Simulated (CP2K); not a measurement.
# AlN at PBE/SZV: moving one setting at a time

Which settings matter? One reference run, then one change at a time; some changes are unwise on purpose.

Method: PBE/SZV, atoms fixed, no spin polarisation, in CP2K 2026.2.

## Step 1: The structure to begin with

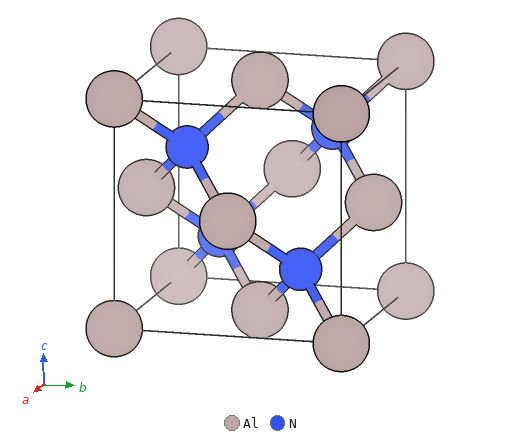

Start, viewed slightly off an axis; aluminium light grey, nitrogen blue. Atoms on the faces are drawn again on the opposite ones. The cell drawn here is the conventional one.

Coordinates:

```xyz
2
Lattice="3.0899 0.0000 0.0000 1.5449 2.6759 0.0000 1.5449 0.8920 2.5229" Properties=species:S:1:pos:R:3 pbc="T T T"
Al    0.0000    0.0000    0.0000
N     4.6348    2.6759    1.8922
```

The structure type (database structure) is imposed and need not be the compound's stable one.

## Step 2: The reference run

A small atomic basis brings errors of its own in gap and pressure, and the grid adds noise to the pressure.

run.inp

```
&GLOBAL
 PROJECT run
 RUN_TYPE ENERGY_FORCE
 PRINT_LEVEL LOW
&END GLOBAL
&FORCE_EVAL
 METHOD QS
 STRESS_TENSOR ANALYTICAL
 &DFT
  BASIS_SET_FILE_NAME BASIS_MOLOPT
  POTENTIAL_FILE_NAME GTH_POTENTIALS
  &QS
   EXTRAPOLATION USE_GUESS
  &END QS
  &MGRID
   CUTOFF 500
   REL_CUTOFF 50
  &END MGRID
  &XC
   &XC_FUNCTIONAL PBE
   &END XC_FUNCTIONAL
  &END XC
  &KPOINTS
   SCHEME MONKHORST-PACK 5 5 5
   SYMMETRY F
   FULL_GRID F
  &END KPOINTS
  &SCF
   ADDED_MOS 8
   EPS_SCF 1e-6
   MAX_SCF 80
   &DIAGONALIZATION
   &END DIAGONALIZATION
   &MIXING
    METHOD BROYDEN_MIXING
    ALPHA 0.3
   &END MIXING
   &SMEAR
    METHOD FERMI_DIRAC
    ELECTRONIC_TEMPERATURE [K] 232
   &END SMEAR
   &PRINT
    &ITERATION_INFO
    &END ITERATION_INFO
   &END PRINT
  &END SCF
  &PRINT
   &BAND_STRUCTURE
    FILE_NAME bands.bs
    ADDED_MOS 6
    &KPOINT_SET
     UNITS B_VECTOR
     SPECIAL_POINT 0.00000000 0.00000000 0.00000000
     NPOINTS 0
    &END KPOINT_SET
    &KPOINT_SET
     UNITS B_VECTOR
     SPECIAL_POINT -0.50000000 -0.50000000 0.00000000
     NPOINTS 0
    &END KPOINT_SET
    &KPOINT_SET
     UNITS B_VECTOR
     SPECIAL_POINT -0.37500000 -0.37500000 0.25000000
     NPOINTS 0
    &END KPOINT_SET
    &KPOINT_SET
     UNITS B_VECTOR
     SPECIAL_POINT -0.37500000 0.00000000 0.37500000
     NPOINTS 0
    &END KPOINT_SET
    &KPOINT_SET
     UNITS B_VECTOR
     SPECIAL_POINT 0.00000000 0.00000000 0.50000000
     NPOINTS 0
    &END KPOINT_SET
    &KPOINT_SET
     UNITS B_VECTOR
     SPECIAL_POINT -0.50000000 -0.25000000 0.25000000
     NPOINTS 0
    &END KPOINT_SET
    &KPOINT_SET
     UNITS B_VECTOR
     SPECIAL_POINT 0.00000000 0.50000000 0.50000000
     NPOINTS 0
    &END KPOINT_SET
   &END BAND_STRUCTURE
  &END PRINT
 &END DFT
 &SUBSYS
  &CELL
   A 3.08988196 0.00000000 0.00000000
   B 1.54494098 2.67591627 0.00000000
   C 1.54494098 0.89197209 2.52287805
  &END CELL
  &COORD
   SCALED
   Al 0.00000000 -0.00000000 -0.00000000
   N 0.75000000 0.75000000 0.75000000
  &END COORD
  &KIND Al
   BASIS_SET SZV-MOLOPT-SR-GTH
   POTENTIAL GTH-PBE
  &END KIND
  &KIND N
   BASIS_SET SZV-MOLOPT-SR-GTH
   POTENTIAL GTH-PBE
  &END KIND
 &END SUBSYS
 &PRINT
  &STRESS_TENSOR
  &END STRESS_TENSOR
  &FORCES
  &END FORCES
 &END PRINT
&END FORCE_EVAL
```

Command:

```bash
> cp2k.psmp -i run.inp
```

What it wrote (excerpt; [...] marks lines left out):

```text
[...]
 CP2K| version string:                                       CP2K version 2026.2
[...]
                             - Atoms:                                          2
[...]
                             - Spherical basis functions:                      8
[...]
 Number of electrons:                                                          8
[...]
     1 NoMix/Diag. 0.30E+00    0.2     1.61022959       -12.0466162602 -1.20E+01
[...]
    10 Broy./Diag. 0.30E+00    0.3     0.00000002       -12.0324498719  2.21E-06
  *** SCF run converged in    10 steps ***
[...]
  Overlap energy of the core charge distribution:               0.00000000030282
  Self energy of the core charge distribution:                -30.49251467522296
  Core Hamiltonian energy:                                      9.19791056075826
  Hartree energy:                                              12.76068917291399
  Exchange-correlation energy:                                 -3.49853493060346
  Electronic entropic energy:                                  -0.00000000000000
  Fermi energy:                                                 0.40033853750397
  Total energy:                                               -12.03244987185136
  Total energy (extrapolated to T->0):                        -12.03244987185136
[...]
 ENERGY| Total FORCE_EVAL ( QS ) energy [hartree]            -12.032450090686131
 FORCES| Atomic forces [hartree/bohr]
 FORCES|   Atom     x               y               z               |f|
 FORCES|      1 -4.63435424E-08 -2.37309639E-08 -9.86891156E-09   5.29931881E-08
 FORCES|      2  2.02200141E-07  1.13708062E-07  7.35027481E-08   2.43345586E-07
 FORCES| Sum     1.55856599E-07  8.99770980E-08  6.36338365E-08
 FORCES| Total atomic force                                       1.90883270E-07
 STRESS| Analytical stress tensor [bar]
 STRESS|                        x                   y                   z
 STRESS|      x        1.62689339419E+05   2.89836282783E+00   2.04945269550E+00
 STRESS|      y        2.89836282783E+00   1.62685921515E+05   1.10336847410E+00
 STRESS|      z        2.04945269550E+00   1.10336847410E+00   1.62686348797E+05
 STRESS| 1/3 Trace                                             1.62687203243E+05
 STRESS| Determinant                                           4.30586272015E+15
[...]
```

Run time: 4.2 s. Hardware: 2 threads of Arm Neoverse V1, shared host; peak memory 0.2 GiB.

Gap 4.19 eV; pressure 16.3 GPa.

## Step 3: Change: CUTOFF = 280

Changes to run.inp since step 2:

```diff
@@ -15,3 +15,3 @@
   &MGRID
-   CUTOFF 500
+   CUTOFF 280
    REL_CUTOFF 50
```

Command:

```bash
> cp2k.psmp -i run.inp
```

What it wrote (excerpt; [...] marks lines left out):

```text
[...]
 CP2K| version string:                                       CP2K version 2026.2
[...]
                             - Atoms:                                          2
[...]
                             - Spherical basis functions:                      8
[...]
 Number of electrons:                                                          8
[...]
     1 NoMix/Diag. 0.30E+00    0.2     1.61036372       -12.0466820033 -1.20E+01
[...]
    10 Broy./Diag. 0.30E+00    0.3     0.00000002       -12.0325600849  2.24E-06
  *** SCF run converged in    10 steps ***
[...]
  Overlap energy of the core charge distribution:               0.00000000030282
  Self energy of the core charge distribution:                -30.49251467522296
  Core Hamiltonian energy:                                      9.19811118681719
  Hartree energy:                                              12.76053140999129
  Exchange-correlation energy:                                 -3.49868800678840
  Electronic entropic energy:                                  -0.00000000000000
  Fermi energy:                                                 0.40033070113272
  Total energy:                                               -12.03256008490006
  Total energy (extrapolated to T->0):                        -12.03256008490006
[...]
 ENERGY| Total FORCE_EVAL ( QS ) energy [hartree]            -12.032560302993275
 FORCES| Atomic forces [hartree/bohr]
 FORCES|   Atom     x               y               z               |f|
 FORCES|      1 -1.34997689E-07 -7.49127390E-08 -4.60672165E-08   1.61116365E-07
 FORCES|      2  9.49174382E-07  5.45149488E-07  3.77965633E-07   1.15800604E-06
 FORCES| Sum     8.14176693E-07  4.70236749E-07  3.31898416E-07
 FORCES| Total atomic force                                       9.97077152E-07
 STRESS| Analytical stress tensor [bar]
 STRESS|                        x                   y                   z
 STRESS|      x        1.63256989196E+05   6.00896326735E+01   4.24898257787E+01
 STRESS|      y        6.00896326735E+01   1.63187532063E+05   2.44517060088E+01
 STRESS|      z        4.24898257787E+01   2.44517060088E+01   1.63171448944E+05
 STRESS| 1/3 Trace                                             1.63205323401E+05
 STRESS| Determinant                                           4.34713201756E+15
[...]
```

Wall time 3.8 s (2 threads of Arm Neoverse V1, shared host); peak memory 0.16 GiB.

Against the reference run the gap moves by 0.00 eV and the energy by -1.5 meV/atom.

## Step 4: Change: ELECTRONIC_TEMPERATURE = 50

Changes to run.inp since step 3:

```diff
@@ -15,3 +15,3 @@
   &MGRID
-   CUTOFF 280
+   CUTOFF 500
    REL_CUTOFF 50
@@ -39,3 +39,3 @@
     METHOD FERMI_DIRAC
-    ELECTRONIC_TEMPERATURE [K] 232
+    ELECTRONIC_TEMPERATURE [K] 50
    &END SMEAR
```

Command:

```bash
> cp2k.psmp -i run.inp
```

What it wrote (excerpt; [...] marks lines left out):

```text
[...]
 CP2K| version string:                                       CP2K version 2026.2
[...]
                             - Atoms:                                          2
[...]
                             - Spherical basis functions:                      8
[...]
 Number of electrons:                                                          8
[...]
     1 NoMix/Diag. 0.30E+00    0.2     1.61022959       -12.0466162602 -1.20E+01
[...]
    10 Broy./Diag. 0.30E+00    0.3     0.00000002       -12.0324498719  2.21E-06
  *** SCF run converged in    10 steps ***
[...]
  Overlap energy of the core charge distribution:               0.00000000030282
  Self energy of the core charge distribution:                -30.49251467522296
  Core Hamiltonian energy:                                      9.19791056075826
  Hartree energy:                                              12.76068917291399
  Exchange-correlation energy:                                 -3.49853493060346
  Electronic entropic energy:                                  -0.00000000000000
  Fermi energy:                                                 0.40033853750397
  Total energy:                                               -12.03244987185136
  Total energy (extrapolated to T->0):                        -12.03244987185136
[...]
 ENERGY| Total FORCE_EVAL ( QS ) energy [hartree]            -12.032450090686130
 FORCES| Atomic forces [hartree/bohr]
 FORCES|   Atom     x               y               z               |f|
 FORCES|      1 -4.63435426E-08 -2.37309638E-08 -9.86891269E-09   5.29931885E-08
 FORCES|      2  2.02200139E-07  1.13708061E-07  7.35027437E-08   2.43345583E-07
 FORCES| Sum     1.55856596E-07  8.99770971E-08  6.36338310E-08
 FORCES| Total atomic force                                       1.90883266E-07
 STRESS| Analytical stress tensor [bar]
 STRESS|                        x                   y                   z
 STRESS|      x        1.62689339419E+05   2.89836283093E+00   2.04945269211E+00
 STRESS|      y        2.89836283093E+00   1.62685921515E+05   1.10336847544E+00
 STRESS|      z        2.04945269211E+00   1.10336847544E+00   1.62686348797E+05
 STRESS| 1/3 Trace                                             1.62687203243E+05
 STRESS| Determinant                                           4.30586272015E+15
[...]
```

Run time: 4.2 s. Hardware: 2 threads of Arm Neoverse V1, shared host; peak memory 0.19 GiB.

Against the reference run the gap moves by 0.00 eV and the energy by 0.0 meV/atom.

## Step 5: Change: CUTOFF = 120

Changes to run.inp since step 4:

```diff
@@ -15,3 +15,3 @@
   &MGRID
-   CUTOFF 500
+   CUTOFF 120
    REL_CUTOFF 50
@@ -39,3 +39,3 @@
     METHOD FERMI_DIRAC
-    ELECTRONIC_TEMPERATURE [K] 50
+    ELECTRONIC_TEMPERATURE [K] 232
    &END SMEAR
```

Command:

```bash
> cp2k.psmp -i run.inp
```

What it wrote (excerpt; [...] marks lines left out):

```text
[...]
 CP2K| version string:                                       CP2K version 2026.2
[...]
                             - Atoms:                                          2
[...]
                             - Spherical basis functions:                      8
[...]
 Number of electrons:                                                          8
[...]
     1 NoMix/Diag. 0.30E+00    0.2     1.61021001       -12.0467449620 -1.20E+01
[...]
    10 Broy./Diag. 0.30E+00    0.3     0.00000002       -12.0326451896  2.32E-06
  *** SCF run converged in    10 steps ***
[...]
  Overlap energy of the core charge distribution:               0.00000000030282
  Self energy of the core charge distribution:                -30.49251467522296
  Core Hamiltonian energy:                                      9.19799032405035
  Hartree energy:                                              12.76063667017419
  Exchange-correlation energy:                                 -3.49875750894532
  Electronic entropic energy:                                  -0.00000000000000
  Fermi energy:                                                 0.40042311766933
  Total energy:                                               -12.03264518964092
  Total energy (extrapolated to T->0):                        -12.03264518964092
[...]
 ENERGY| Total FORCE_EVAL ( QS ) energy [hartree]            -12.032645414906439
 FORCES| Atomic forces [hartree/bohr]
 FORCES|   Atom     x               y               z               |f|
 FORCES|      1 -1.57467291E-05 -9.08838879E-06 -6.41962518E-06   1.92813349E-05
 FORCES|      2  2.58480452E-05  1.49206403E-05  1.05427468E-05   3.16527480E-05
 FORCES| Sum     1.01013161E-05  5.83225153E-06  4.12312157E-06
 FORCES| Total atomic force                                       1.23714137E-05
 STRESS| Analytical stress tensor [bar]
 STRESS|                        x                   y                   z
 STRESS|      x        1.62368374218E+05   4.34079331375E+01   3.06959568779E+01
 STRESS|      y        4.34079331375E+01   1.62318177912E+05   1.76430724281E+01
 STRESS|      z        3.06959568779E+01   1.76430724281E+01   1.62306909022E+05
 STRESS| 1/3 Trace                                             1.62331153717E+05
 STRESS| Determinant                                           4.27765304382E+15
[...]
```

Run time: 3.9 s. Hardware: 2 threads of Arm Neoverse V1, shared host; peak memory 0.15 GiB.

Against the reference run the gap moves by 0.00 eV and the energy by -2.7 meV/atom.

## Step 6: Change: ELECTRONIC_TEMPERATURE = 3000

Changes to run.inp since step 5:

```diff
@@ -15,3 +15,3 @@
   &MGRID
-   CUTOFF 120
+   CUTOFF 500
    REL_CUTOFF 50
@@ -39,3 +39,3 @@
     METHOD FERMI_DIRAC
-    ELECTRONIC_TEMPERATURE [K] 232
+    ELECTRONIC_TEMPERATURE [K] 3000
    &END SMEAR
```

Command:

```bash
> cp2k.psmp -i run.inp
```

What it wrote (excerpt; [...] marks lines left out):

```text
[...]
 CP2K| version string:                                       CP2K version 2026.2
[...]
                             - Atoms:                                          2
[...]
                             - Spherical basis functions:                      8
[...]
 Number of electrons:                                                          8
[...]
     1 NoMix/Diag. 0.30E+00    0.2     1.61022861       -12.0466162602 -1.20E+01
[...]
    10 Broy./Diag. 0.30E+00    0.3     0.00000002       -12.0324501291  2.21E-06
  *** SCF run converged in    10 steps ***
[...]
  Overlap energy of the core charge distribution:               0.00000000030282
  Self energy of the core charge distribution:                -30.49251467522296
  Core Hamiltonian energy:                                      9.19791001452013
  Hartree energy:                                              12.76069114239055
  Exchange-correlation energy:                                 -3.49853408484878
  Electronic entropic energy:                                  -0.00000252623612
  Fermi energy:                                                 0.36536583883295
  Total energy:                                               -12.03245012909439
  Total energy (extrapolated to T->0):                        -12.03244886597634
[...]
 ENERGY| Total FORCE_EVAL ( QS ) energy [hartree]            -12.032450347913601
 FORCES| Atomic forces [hartree/bohr]
 FORCES|   Atom     x               y               z               |f|
 FORCES|      1 -4.63464474E-08 -2.37312062E-08 -9.87043893E-09   5.29961215E-08
 FORCES|      2  2.02201083E-07  1.13707167E-07  7.35034632E-08   2.43346166E-07
 FORCES| Sum     1.55854635E-07  8.99759608E-08  6.36330243E-08
 FORCES| Total atomic force                                       1.90880860E-07
 STRESS| Analytical stress tensor [bar]
 STRESS|                        x                   y                   z
 STRESS|      x        1.62700257987E+05   2.89834804378E+00   2.04944222837E+00
 STRESS|      y        2.89834804378E+00   1.62696840274E+05   1.10331061489E+00
 STRESS|      z        2.04944222837E+00   1.10331061489E+00   1.62697267665E+05
 STRESS| 1/3 Trace                                             1.62698121975E+05
 STRESS| Determinant                                           4.30672974070E+15
[...]
```

Wall time 4.2 s (2 threads of Arm Neoverse V1, shared host); peak memory 0.2 GiB.

Against the reference run the gap moves by 0.00 eV and the energy by 0.0 meV/atom.

## Step 7: Change: CUTOFF = 200

Changes to run.inp since step 6:

```diff
@@ -15,3 +15,3 @@
   &MGRID
-   CUTOFF 500
+   CUTOFF 200
    REL_CUTOFF 50
@@ -39,3 +39,3 @@
     METHOD FERMI_DIRAC
-    ELECTRONIC_TEMPERATURE [K] 3000
+    ELECTRONIC_TEMPERATURE [K] 232
    &END SMEAR
```

Command:

```bash
> cp2k.psmp -i run.inp
```

What it wrote (excerpt; [...] marks lines left out):

```text
[...]
 CP2K| version string:                                       CP2K version 2026.2
[...]
                             - Atoms:                                          2
[...]
                             - Spherical basis functions:                      8
[...]
 Number of electrons:                                                          8
[...]
     1 NoMix/Diag. 0.30E+00    0.2     1.61026169       -12.0466148482 -1.20E+01
[...]
    10 Broy./Diag. 0.30E+00    0.3     0.00000002       -12.0324744556  2.30E-06
  *** SCF run converged in    10 steps ***
[...]
  Overlap energy of the core charge distribution:               0.00000000030282
  Self energy of the core charge distribution:                -30.49251467522296
  Core Hamiltonian energy:                                      9.19812402652920
  Hartree energy:                                              12.76052045598305
  Exchange-correlation energy:                                 -3.49860426314950
  Electronic entropic energy:                                  -0.00000000000000
  Fermi energy:                                                 0.40037650080514
  Total energy:                                               -12.03247445555739
  Total energy (extrapolated to T->0):                        -12.03247445555739
[...]
 ENERGY| Total FORCE_EVAL ( QS ) energy [hartree]            -12.032474678030507
 FORCES| Atomic forces [hartree/bohr]
 FORCES|   Atom     x               y               z               |f|
 FORCES|      1  3.37699912E-05  1.95001909E-05  1.37956161E-05   4.13641000E-05
 FORCES|      2  4.61231795E-04  2.66289681E-04  1.88288119E-04   5.64887049E-04
 FORCES| Sum     4.95001786E-04  2.85789872E-04  2.02083735E-04
 FORCES| Total atomic force                                       6.06251149E-04
 STRESS| Analytical stress tensor [bar]
 STRESS|                        x                   y                   z
 STRESS|      x        1.63718056510E+05   5.50279276839E+02   3.89106093966E+02
 STRESS|      y        5.50279276839E+02   1.63082576418E+05   2.24570769299E+02
 STRESS|      z        3.89106093966E+02   2.24570769299E+02   1.62924987806E+05
 STRESS| 1/3 Trace                                             1.63241873578E+05
 STRESS| Determinant                                           4.34994370189E+15
[...]
```

Wall time 3.8 s (2 threads of Arm Neoverse V1, shared host); peak memory 0.16 GiB.

Against the reference run the gap moves by 0.00 eV and the energy by -0.3 meV/atom.

## Step 8: Change: MAX_SCF = 2

Changes to run.inp since step 7:

```diff
@@ -15,3 +15,3 @@
   &MGRID
-   CUTOFF 200
+   CUTOFF 500
    REL_CUTOFF 50
@@ -30,3 +30,3 @@
    EPS_SCF 1e-6
-   MAX_SCF 80
+   MAX_SCF 2
    &DIAGONALIZATION
```

Command:

```bash
> cp2k.psmp -i run.inp
```

What it wrote:

```text
[... start of the log left out ...]
 * /| |                                                                        *
 *******************************************************************************

 ===== Routine Calling Stack =====

            4 scf_env_do_scf
            3 qs_energies
            2 qs_forces
            1 CP2K

Program received signal SIGABRT: Process abort signal.

Backtrace for this error:
#0  0x46555091f957 in ???
#1  0x4655711d4cac in __pthread_kill_implementation
#2  0x46557117bfb7 in raise
#3  0x465571165d37 in abort
#4  0x465550ff2d83 in ???
#5  0x465550ff4297 in ???
#6  0x465551ec99ab in ???
#7  0x465551ed3c7b in ???
#8  0x465551d4555b in ???
#9  0x465550bd4d13 in ???
#10  0x4655509ca0cf in ???
#11  0x4655512a745f in ???
#12  0x4655512a9d0b in ???
#13  0x4655509c0db3 in ???
#14  0x4655509bef13 in ???
#15  0x465571166573 in __libc_start_call_main
#16  0x465571166657 in __libc_start_main_impl
#17  0x4655509bf06f in ???
#18  0xffffffffffffffff in ???
```

It took 1.2 s on 2 threads of Arm Neoverse V1, shared host; peak memory 0.19 GiB.

The run did not converge: «SCF run NOT converged».

## Step 9: What moved

| change | ends | gap (eV) | energy (meV/atom) | pressure (GPa) | time |
| --- | --- | --- | --- | --- | --- |
| none | converged | 4.19 | 0 | 16.3 | 4.2 s |
| CUTOFF = 280 | converged | 0.00 | -1.5 | +0.1 | 3.8 s |
| ELECTRONIC_TEMPERATURE = 50 | converged | 0.00 | 0.0 | 0.0 | 4.2 s |
| CUTOFF = 120 | converged | 0.00 | -2.7 | 0.0 | 3.9 s |
| ELECTRONIC_TEMPERATURE = 3000 | converged | 0.00 | 0.0 | 0.0 | 4.2 s |
| CUTOFF = 200 | converged | 0.00 | -0.3 | +0.1 | 3.8 s |
| MAX_SCF = 2 | not converged | – | – | – | 1.2 s |

The first row holds values, the others changes from it. Keys are the program's: temperature in eV (tblite) or K (CP2K), cutoffs in Ry, CUTOFP in Å. Among the numerical settings, CUTOFF = 120 moves the energy most (-2.7 meV/atom). 1 of the 6 changes gave no result. The changed runs test settings; they are no properties of the crystal.
